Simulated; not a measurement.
Single-point calculation, with input and output: MoS$_{2}$

- system: MoS$_{2}$ (R-3m, 3 atoms in the cell)
- method: DFT PBE, scalar-relativistic, plane waves, PAW, spin-polarised

The structure derives from an entry of the Crystallography Open Database. It belongs to a series of runs on one base structure; here: the base's level on the hybrids' mesh.

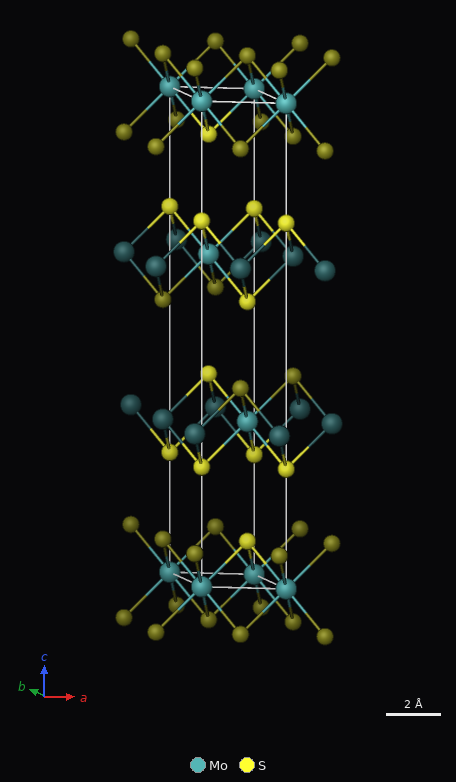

The structure as given in the input (ball-and-stick view of the cell 3 times as large as that of the calculation, set on its symmetry axes, seen slightly off an axis; neighbours outside the cell are drawn fainter). An atom can appear more than once, as a periodic image.

### The input
```yaml
crystal:
  lattice:
    - [1.5852929721, 0.9152693242, 6.1165977473]
    - [-1.5852929721, 0.9152693242, 6.1165977473]
    - [0.0, -1.8305386484, 6.1165977473]
  atoms:
    - { symbol: Mo, position: [0.0, 0.0, 0.0], spin: 0.05 }
    - { symbol: S, position: [0.753262158, 0.753262158, 0.753262158] }
    - { symbol: S, position: [0.246737842, 0.246737842, 0.246737842] }
basis:
  ecutwfc: 420
  ecutrho_ratio: 4
kpoints:
  mp_grid: { grid: [6, 6, 6] }
hamiltonian:
  xc: pbe
scf:
  occupations: { method: gaussian, width: 0.05 }
  lower_state_search: "off"
output:
  forces: true
  stress: true
  eigenvalues: true
  populations: true
  write_density: true
  write_potential: true
  elf: true
  volumetric_format: npy
magnetization:
  spin_polarized: true
checkpoint:
  read: start.run
  write: ck
  compress: false
  write_wavefunctions: false
  write_every: 100000
```

Hardware: 4 threads of Arm Neoverse V2, 24 GiB of memory available, shared host.

Launch command:
```bash
dft run input.yaml --threads 4 --pin off --max-ram 8192MiB --backend cpu --events-out ev --progress --plain --runs-dir out
```

### The program's output
```
Warning: checkpoint.read: basis.fft_grid_basis: the saved state records [[1, 0, -1], [0, 1, -1], [0, 0, 1]]; without it this run's FFT boxes would lie on [[1, -1, 0], [0, 1, 0], [0, -1, 1]]; this run lays them on the saved basis, on which the saved density and orbitals are stored
Engine: dft, aarch64-unknown-linux-gnu
Pseudopotentials: kind: paw
Pseudopotential: Mo, paw, valence charge 14, recommended cutoff 420 eV (normal), Mo.paw
Pseudopotential: S, paw, valence charge 6, recommended cutoff 420 eV (normal), S.paw
Functional definition: PBE
  parameter kappa = 0.804
  parameter beta = 0.06672455060314922
  exchange = pbe_x(kappa = kappa, mu = beta*pi^2/3)
  correlation = pbe_c(beta = beta)
Crystal: 3 atoms, lattice volume = 53.250 Å³
Basis set: ecut = 420 eV, 1023 PW (Γ), FFT grids on a1−a3, a2−a3, a3, exchange–correlation on 48×48×90 points (8 copies of the dense FFT grid, shifted against one another)
Bands: 18, of which v1, the nominal top of the filled ones, is band 13 counted from 1 (12 counted from 0)
Symmetry: 12 space group operations
Space group: R-3m (ITA 166), of the structure as read, at distance tolerance 3.8e-5 Å
Magnetic group: BNS 166.97 (UNI 1327), of the structure as read, at distance tolerance 3.8e-5 Å
k-points: 32 of 216
Non-local potential: Mo, projectors of the file, l = 0: 3, l = 1: 2, l = 2: 2, l = 3: 1
Non-local potential: S, projectors of the file, l = 0: 2, l = 1: 2, l = 2: 2
PAW form: soft (Blöchl's): semilocal exchange-correlation on the pseudo side does not see the compensation charge
PAW one-centre angular grid: Mo, 590 points (default); XC on 64 Gauss nodes
PAW one-centre angular grid: S, 110 points (default); XC on 64 Gauss nodes
Initial density: read from a saved state, or passed on in memory by an earlier SCF of this step, an earlier step, the calling program or the single point that the run made first
Starting moments: Σ|m| = 0.05 μB on 1 of 3 sites; this step starts from the density that it was given
Initial wavefunctions: pseudopotential atomic-orbital guess
Functional: x = pbe(κ = 0.804, μ = 0.2195149727645171), c = pbe(β = 0.06672455060314922)
iter 1 solved again at ethr=5.16e-7 eV; its pass at ethr=3.10e-3 eV (dr2=1.34e-4 eV) is discarded
SCF iter   1: F=—  HF=-6761.989706 eV  |F-HF|=—  |Δ(HF+E_count)|=         —  Δρ=1.59e-4 (↑1.59e-4 ↓1.59e-4)  dr2=4.59e-5  dr2_m=5.65e-15  M=0.000 μB ∫|m|=0.000 μB  β_m=0.30  ethr=5.16e-7  ⟨swp⟩=3.1  Hψ=9228  notcnv=0
preconditioner: auto → none  [insulator: Δε(μ)=0.049 eV  Ē_g=8.831 eV  σ=0.050 eV  W_gap=0.51  n_scr=16 (ndim 8)  ℏωp=21.6 eV  f_vac=0.009  D(μ)=0.91/eV (n_scr^D=2)  ε∞_Penn≈7.0]
SCF iter   2: F=—  HF=-6761.989703 eV  |F-HF|=—  |Δ(HF+E_count)|=   2.73e-6  Δρ=1.03e-4 (↑1.03e-4 ↓1.03e-4)  dr2=3.06e-5  dr2_m=3.87e-15  M=0.000 μB ∫|m|=0.000 μB  β_m=0.34  ethr=1.77e-7  ⟨swp⟩=2.1  Hψ=1346  notcnv=0
SCF iter   3: F=—  HF=-6761.989705 eV  |F-HF|=—  |Δ(HF+E_count)|=   1.94e-6  Δρ=9.94e-5 (↑9.94e-5 ↓9.94e-5)  dr2=4.14e-5  dr2_m=2.28e-15  M=0.000 μB ∫|m|=0.000 μB  β_m=0.27  ethr=1.18e-7  ⟨swp⟩=2.0  Hψ=1450  notcnv=0
SCF iter   4: F=—  HF=-6761.989701 eV  |F-HF|=—  |Δ(HF+E_count)|=   4.04e-6  Δρ=1.95e-5 (↑1.95e-5 ↓1.95e-5)  dr2=4.31e-7  dr2_m=1.01e-15  M=0.000 μB ∫|m|=0.000 μB  β_m=0.47  ethr=1.18e-7  ⟨swp⟩=2.1  Hψ=1334  notcnv=0
SCF iter   5: F=-6761.989701 eV  HF=-6761.989701 eV  |F-HF|=5.43e-9  |Δ(HF+E_count)|=   1.36e-7  Δρ=2.87e-6 (↑2.87e-6 ↓2.87e-6)  dr2=1.46e-8  dr2_m=3.58e-16  M=-0.000 μB ∫|m|=0.000 μB  ethr=3.85e-10  ⟨swp⟩=9.9  Hψ=7992  notcnv=0
WARN: the starting moments were not kept: the SCF closed with an absolute magnetisation of 2.2e-8 μB, where they sum to 0.05 μB in size (1 site). That is at most 0.1 of that sum. Measured as dr2_m measures the in/out step, that magnetisation stands 8.7e-17 eV from none, at or under the dr2_threshold of 1.0e-7 eV: it is no larger than a step whose dr2_m would equal this threshold. The system may hold no moment; this SCF shows only that its start led to no more than that. This SCF took its magnetisation from a saved state (the deck's checkpoint.read, a session's seed or a resume), or from the single point or search that the run made first, and not from the starting moments. Where the run's atoms have moved since that state, how it is taken is a key of its own (checkpoint.density_extrapolation: follow_atoms, where typed, takes the whole of its magnetisation to them with its atoms, but for some exceptions; the density_extrapolation keyword of a session's seed is the same key). To be rid of a resumed run's state, run its deck in a fresh run directory. To be rid of the state of a single point that the run made first, give starting moments in the input or, where a deck that gives them still makes one, type scf.lower_state_search: off. To try another start, run it without that state.
SCF 1 converged in 5 iterations: F = -6761.989701 eV  dr2 = 1.46e-8
  greatest PAW one-centre occupation: 0.998 electrons in one spin orbital (limit 2), on the Mo atom at site 0 (counted from 0), in its partial waves of l = 0
SCF converged after 5 iterations
Magnetization: -0.0000 μB (13.0000 up, 13.0000 down)
Absolute magnetization: 0.0000 μB (∫|ρ↑−ρ↓|, with the PAW one-centre terms)
Spin contamination: 0.0000 ħ² per cell (⟨S²⟩ above its minimum at these occupations)
Per-site moments (μB) at R_I (Å): [(4.050327856550102e-9, 0.9999039560645118), (-2.6517139558823904e-9, 0.9999039560645118), (-2.6517139980960728e-9, 0.9999039560645118)]
Free energy (F): -6761.989701 eV
Harris-Foulkes:  -6761.989701 eV  (|F-HF|=5.43e-9)
Internal energy: -6761.988572 eV  (E = F + TS)
E sigma→0 (E₀):  -6761.989137 eV
Entropy (-TS):   -0.001129 eV (-0.376 meV/atom)
Fermi energy:    11.033650 eV
--- Per-component energies (eV) ---
  E_band       = -152.626447
  E_kinetic    = 655.180550
  E_local      = -1894.215872  (includes V_loc(G=0)·N_el)
  E_nonlocal   = 199.458853
  E_hartree    = 722.336445
  E_xc         = -378.003838
  E_vxc        = -404.359991  (∫ρ·V_xc dr)
  E_paw        = -4401.540757  (= ΣΔE_a)
  E_vpaw       = -153.365577  (= ΣTr[D̂ρ^β])
  E_aug_tail   = 0.000045  (compensation charges beyond the density's cutoff)
  E_ewald      = -1665.203998
  E_smearing   = -0.001129  (= −TS)
  E_closure    = -0.000000  (closes the sum)
  Σ components = -6761.989701   (vs F -6761.989701, Δ=0.00e0)
--- Forces (eV/Å), atoms counted from 1 ---
  atom   1  Mo    -0.00000000     0.00000000     0.00000000
  atom   2  S     -0.00000000    -0.00000000    -0.02302752
  atom   3  S      0.00000000     0.00000000     0.02302752
  max |Σ_I F_I| component: 6.94e-18 eV/Å
--- Stress (GPa, compression-positive) ---
        1.692971       0.000000       0.000000
        0.000000       1.692971       0.000000
        0.000000       0.000000       2.152158
  P = ⅓ Tr σ = 1.8460 GPa (18.460 kbar)
--- Band table (eV; the first three rows and the last of 64) ---
  k-point 0 ↑: bands = ["-50.5812", "-24.6396", "-24.5402", "-24.5402", "-3.8554", "-2.3030", "4.2094", "7.3820", "7.3820", "9.5346", "9.7816", "10.3073", "10.3073", "11.0907", "11.0907", "14.3290", "14.3290", "17.4086"]
  k-point 1 ↑: bands = ["-50.5714", "-24.6375", "-24.6202", "-24.5625", "-3.4253", "-2.2005", "4.7578", "6.5908", "7.5547", "8.3831", "9.4780", "9.5273", "9.9618", "11.3689", "11.8902", "13.7795", "14.1618", "18.6350"]
  k-point 2 ↑: bands = ["-50.5518", "-24.8271", "-24.6067", "-24.5818", "-2.4940", "-1.8388", "5.3226", "5.7024", "6.6205", "7.3772", "8.3669", "9.3859", "9.5004", "12.1983", "12.3405", "14.2427", "14.5940", "17.6686"]
  k-point 31 ↓: bands = ["-50.5812", "-24.6397", "-24.5403", "-24.5403", "-3.5212", "-2.8120", "5.3495", "7.1666", "7.4052", "7.4052", "10.3219", "10.3219", "10.9555", "10.9555", "11.0078", "14.4718", "14.4718", "17.4676"]
--- Löwdin populations: 3 sites ---
  site symbol       q [e]    m [muB]
     0     Mo     13.6489     0.0000
     1      S      6.0786    -0.0000
     2      S      6.0786    -0.0000
  spilling = 0.007460 (of n_electrons = 26.000000)
```

### File populations.tsv
```
# site	symbol	l	j	q_up	q_dn
# orbitals = lowdin
# n_electrons = 26.000000
# spilling = 0.007460
0	Mo	0_4S	-	0.983464	0.983464
0	Mo	0_5S	-	0.256787	0.256787
0	Mo	1_4P	-	2.997830	2.997830
0	Mo	2_4D	-	2.586394	2.586394
1	S	0_3S	-	0.892155	0.892155
1	S	1_3P	-	2.147120	2.147120
2	S	0_3S	-	0.892155	0.892155
2	S	1_3P	-	2.147120	2.147120
```

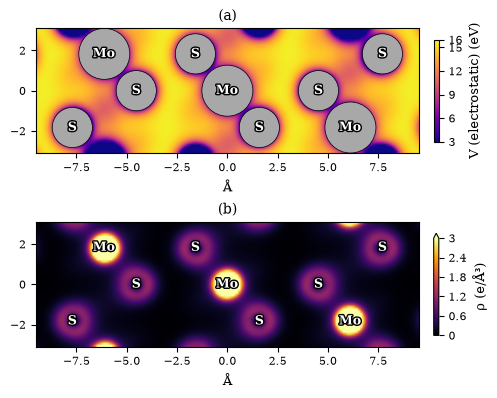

(a) electrostatic potential energy of an electron; (b) valence pseudo-density on the (110) plane of the conventional cell. Grey discs, where drawn, cover atomic cores. The section cuts through Mo and S sites. Mo–S (2.42 Å): the density is about 0.56 e/Å³ at the midpoint. Away from the nuclei the density in this plane falls to 0.02 e/Å³ at its lowest. Outside the cores the potential energy rises away from the atoms and is highest about 2.3 Å from the nearest atoms; outside the discs it spans about 12 eV, and its zero is arbitrary. The fields are those of the smooth PAW valence density.

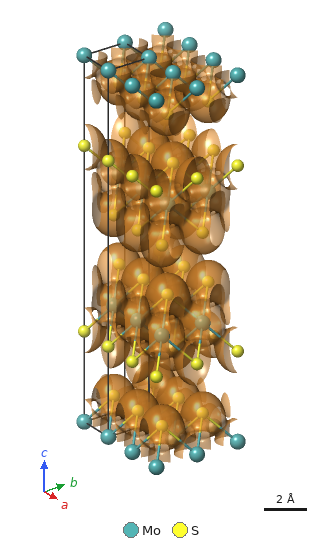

Isosurface of the valence electron density at 0.4 e/Å³ (orange), seen slightly off an axis. Sticks mark near contacts. The outline is the cell set on symmetry axes. At this value the density is joined into sheets; it holds about 75 % of the electrons treated as valence (semicore included). On the grid the lowest density along these lines, outside the cores, is 0.56 e/Å³ (Mo–S, 2.42 Å).

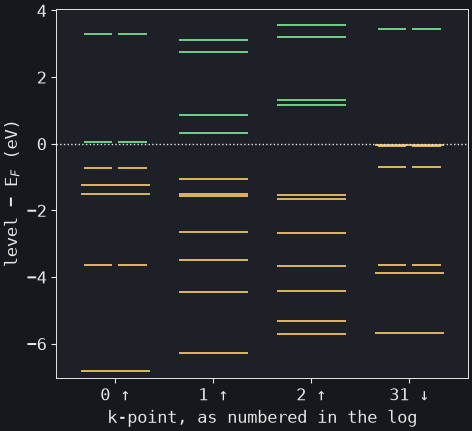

Kohn–Sham levels near the Fermi level (dotted) at the few k-points that the log prints; levels within 0.02 eV of each other stand side by side. The system is metallic on the full mesh.

### Results in brief

| quantity | value |
| --- | --- |
| outcome | converged |
| space group (tolerance 0.01 Å) | R-3m (166) |
| electrons treated | 26 |
| free energy | −6761.9897 eV |
| Fermi energy | 11.034 eV |
| gap on the k-point mesh | none (metallic) |
| net moment of the cell | 0.00 μB |
| integrated absolute moment | 0.00 μB |
| pressure | 1.85 GPa |
| largest force (length of the vector) | 0.023 eV/Å |
| wall time | 1.1 s (CPU time 3.6 s) |
| peak memory | 0.35 GiB |

### Notes

The program warns: some starting moments were not kept; the state was not tested for a lower one.
